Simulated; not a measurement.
# Single-point calculation, with input and output: ZrS

System: ZrS (Fm-3m, 2 atoms in the cell).
Method: DFT PBE, scalar-relativistic, plane waves, PAW, no spin polarisation.

The structure derives from an entry of the Crystallography Open Database. It belongs to a series of runs on one base structure; here: input drawn at random. Figures and captions count atoms from 1; the log counts them from 0 in places.

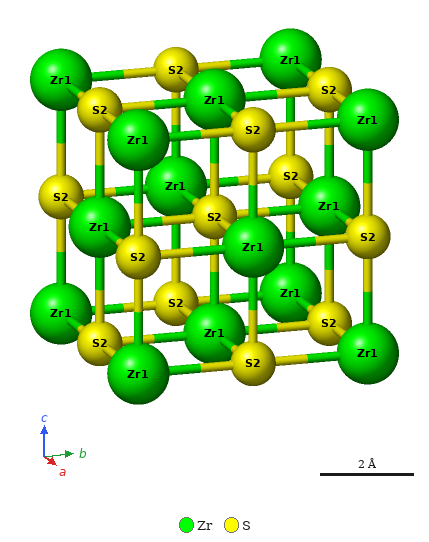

Fig. 1: The input geometry (ball-and-stick view of the cell 4 times as large as that of the calculation, set on its symmetry axes, seen slightly off an axis; atoms are numbered from 1 in the order of the input). Near neighbours in the crystal (not all of them lie inside the picture): Zr has 6 S at 2.62 Å; S has 6 Zr at 2.62 Å.

Input
```yaml
crystal:
  lattice:
    - [0.0, 2.625, 2.625]
    - [2.625, 0.0, 2.625]
    - [2.625, 2.625, 0.0]
  atoms:
    - { symbol: Zr, position: [0.0, 0.0, 0.0] }
    - { symbol: S, position: [0.5, 0.5, 0.5] }
basis:
  ecutwfc: "16 Ha"
  precision: f64
kpoints:
  mp_grid: { grid: [6, 6, 6] }
  band_path: { path: [[0, 0, 0], [0.5, 0, 0], [0.5, 0.5, 0.5]], npoints: 8 }
hamiltonian:
  xc: pbe
scf:
  occupations: { method: tetrahedron_uncorrected }
output:
  forces: true
  stress: true
  eigenvalues: true
```

Run on 1 thread of an x86-64 CPU, shared host.

Command:
```bash
dft run input.yaml --threads 1 --pin off --max-ram 1331MiB --backend cpu --events-out ev --progress --plain --runs-dir out
```

Log
```
Engine: dft, x86_64-unknown-linux-gnu
Pseudopotentials: kind: paw
Pseudopotential: Zr, paw, valence charge 12, recommended cutoff 420 eV (normal), Zr.paw
Pseudopotential: S, paw, valence charge 6, recommended cutoff 420 eV (normal), S.paw
Functional definition: PBE
  parameter kappa = 0.804
  parameter beta = 0.06672455060314922
  exchange = pbe_x(kappa = kappa, mu = beta*pi^2/3)
  correlation = pbe_c(beta = beta)
Crystal: 2 atoms, lattice volume = 36.176 Å³
Basis set: ecut = 435.382179935808 eV, 725 PW (Γ), exchange–correlation on 54×54×54 points (8 copies of the dense FFT grid, shifted against one another)
Bands: 13, of which v1, the nominal top of the filled ones, is band 9 counted from 1 (8 counted from 0)
Symmetry: 48 space group operations
Space group: Fm-3m (ITA 225), of the structure as read, at distance tolerance 3.3e-5 Å
k-points: 16 of 216
Non-local potential: Zr, projectors of the file, l = 0: 3, l = 1: 2, l = 2: 2, l = 3: 2
Non-local potential: S, projectors of the file, l = 0: 2, l = 1: 2, l = 2: 2
PAW form: soft (Blöchl's): semilocal exchange-correlation on the pseudo side does not see the compensation charge
PAW one-centre angular grid: Zr, 590 points (default); XC on 64 Gauss nodes
PAW one-centre angular grid: S, 110 points (default); XC on 64 Gauss nodes
Initial density: superposition of atomic densities (neutral atoms: chi_scale 0, normalization atom), corrected by the library's trained network
Initial wavefunctions: pseudopotential atomic-orbital guess
Functional: x = pbe(κ = 0.804, μ = 0.2195149727645171), c = pbe(β = 0.06672455060314922)
SCF iter   1: F=—  HF=-5088.469372 eV  |F-HF|=—  |Δ(HF+E_count)|=         —  Δρ=2.51e-3  dr2=1.52e-3  ethr=1.77e-3  ⟨swp⟩=6.0  Hψ=2602  notcnv=0
automatic band count: the SCF goes on with 17 bands, as 13 were too few: the levels above may hold too much charge
preconditioner: auto → Kerker (q_TF=auto, 2.429 Å⁻¹)  [metal: no gap  n_scr=14 (ndim 8)  ℏωp=19.5 eV  f_vac=0.000]
SCF iter   2: F=—  HF=-5088.466939 eV  |F-HF|=—  |Δ(HF+E_count)|=   2.43e-3  Δρ=1.39e-3  dr2=5.56e-4  ethr=8.42e-6  ⟨swp⟩=2.2  Hψ=568  notcnv=0  defer=29
SCF iter   3: F=—  HF=-5088.467032 eV  |F-HF|=—  |Δ(HF+E_count)|=   9.23e-5  Δρ=4.88e-4  dr2=7.71e-5  ethr=3.09e-6  ⟨swp⟩=2.9  Hψ=383  notcnv=0  defer=30
SCF iter   4: F=—  HF=-5088.467030 eV  |F-HF|=—  |Δ(HF+E_count)|=   1.74e-6  Δρ=1.04e-4  dr2=2.65e-6  ethr=4.28e-7  ⟨swp⟩=2.1  Hψ=352  notcnv=0  defer=30
iter 5 did not close the SCF: its close was put off for the readings that it lacked (scf_convergence_deferred on its scf_iter line)
SCF iter   5: F=-5088.467031 eV  HF=-5088.467031 eV  |F-HF|=1.64e-8  |Δ(HF+E_count)|=   1.33e-6  Δρ=1.72e-5  dr2=8.41e-8  ethr=1.47e-8  ⟨swp⟩=2.4  Hψ=427  notcnv=0  defer=30
SCF iter   6: F=-5088.467031 eV  HF=-5088.467031 eV  |F-HF|=1.00e-11  |Δ(HF+E_count)|=   3.77e-8  Δρ=3.46e-6  dr2=3.30e-9  ethr=4.67e-10  ⟨swp⟩=3.9  Hψ=1131  notcnv=0
SCF 1 converged in 6 iterations: F = -5088.467031 eV  dr2 = 3.30e-9
  greatest PAW one-centre occupation: 0.996 electrons in one spin orbital (limit 2), on the Zr atom at site 0 (counted from 0), in its partial waves of l = 0
```

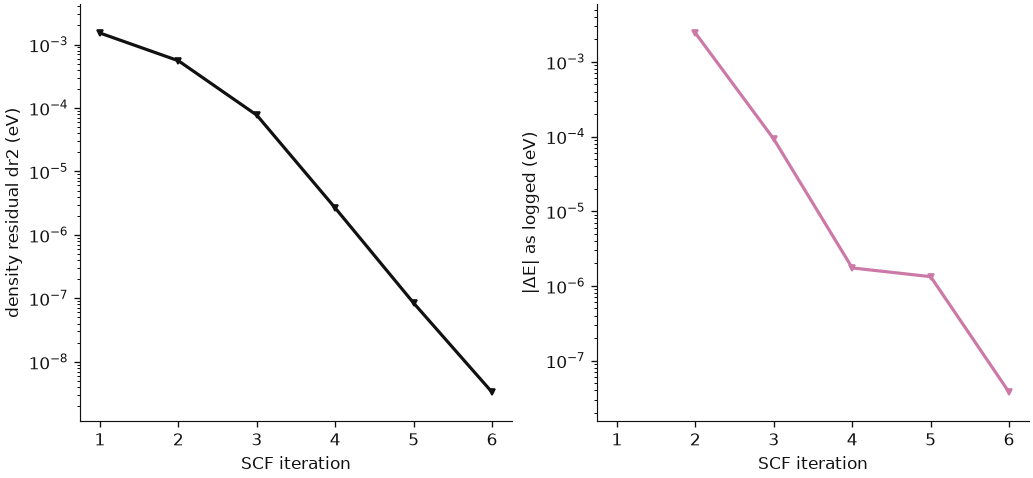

Fig. 2: Convergence of the self-consistent field: density residual dr2 and size of the energy change against the SCF iteration. The residual falls at every step.

```
NSCF: frozen V_eff on 17 k-points
SCF converged after 6 iterations
Free energy (F): -5088.467031 eV
Harris-Foulkes:  -5088.467031 eV  (|F-HF|=1.00e-11)
Internal energy: -5088.462166 eV  (E = F + TS)
E sigma→0 (E₀):  -5088.467031 eV
Entropy (-TS):   -0.004865 eV (-2.433 meV/atom)
Fermi energy:    14.589094 eV
--- Per-component energies (eV) ---
  E_band       = -72.379715
  E_kinetic    = 444.551156
  E_local      = -699.042471  (includes V_loc(G=0)·N_el)
  E_nonlocal   = 107.860724
  E_hartree    = 220.448898
  E_xc         = -260.877351
  E_vxc        = -281.360528  (∫ρ·V_xc dr)
  E_paw        = -3554.423683  (= ΣΔE_a)
  E_vpaw       = -85.285414  (= ΣTr[D̂ρ^β])
  E_aug_tail   = 0.000027  (compensation charges beyond the density's cutoff)
  E_ewald      = -1346.979466
  E_smearing   = -0.004865  (= −TS)
  E_closure    = -0.000000  (closes the sum)
  Σ components = -5088.467031   (vs F -5088.467031, Δ=0.00e0)
--- Forces (eV/Å), atoms counted from 1 ---
  atom   1  Zr    -0.00000000     0.00000000    -0.00000000
  atom   2  S      0.00000000    -0.00000000     0.00000000
  max |Σ_I F_I| component: 4.34e-30 eV/Å
--- Stress (GPa, compression-positive) ---
       -0.211151      -0.000000      -0.000000
       -0.000000      -0.211151      -0.000000
       -0.000000      -0.000000      -0.211151
  P = ⅓ Tr σ = -0.2112 GPa (-2.112 kbar)
--- Band table (eV; the first three rows and the last of 16) ---
  k-point 0: bands = ["-35.3964", "-13.3640", "-13.3640", "-13.3640", "-1.2526", "11.0591", "11.0591", "11.0591", "13.2643", "13.2643", "13.2643", "13.9333", "13.9333", "16.4666", "21.8002", "26.6937", "26.6937"]
  k-point 1: bands = ["-35.3899", "-13.4527", "-13.3715", "-13.3715", "-0.9188", "9.4981", "10.0842", "10.0842", "13.7659", "13.7955", "13.7955", "15.4435", "15.4435", "17.8272", "22.6570", "25.2830", "25.3862"]
  k-point 2: bands = ["-35.3771", "-13.6236", "-13.3866", "-13.3866", "-0.1647", "7.4757", "9.0199", "9.0199", "14.6765", "15.0640", "15.0640", "18.1012", "18.1012", "18.6161", "22.4999", "22.4999", "22.9193"]
  k-point 15: bands = ["-35.3624", "-13.5917", "-13.5112", "-13.4828", "-0.1895", "8.4678", "8.8303", "9.0713", "13.2075", "15.9269", "16.1064", "16.9620", "17.1477", "20.0952", "22.2788", "23.6699", "25.1399"]
```

Summary

```json
{"quantity": "outcome", "value": "converged"}
{"quantity": "space group (tolerance 0.01 Å)", "value": "Fm-3m (225)"}
{"quantity": "electrons treated", "value": "18"}
{"quantity": "free energy", "value": "−5088.4670 eV"}
{"quantity": "Fermi energy", "value": "14.589 eV"}
{"quantity": "gap on the k-point mesh", "value": "none (metallic)"}
{"quantity": "pressure", "value": "−0.21 GPa"}
{"quantity": "largest force (length of the vector)", "value": "under 0.001 eV/Å"}
{"quantity": "wall time", "value": "4.1 s"}
{"quantity": "peak memory", "value": "0.29 GiB"}
```
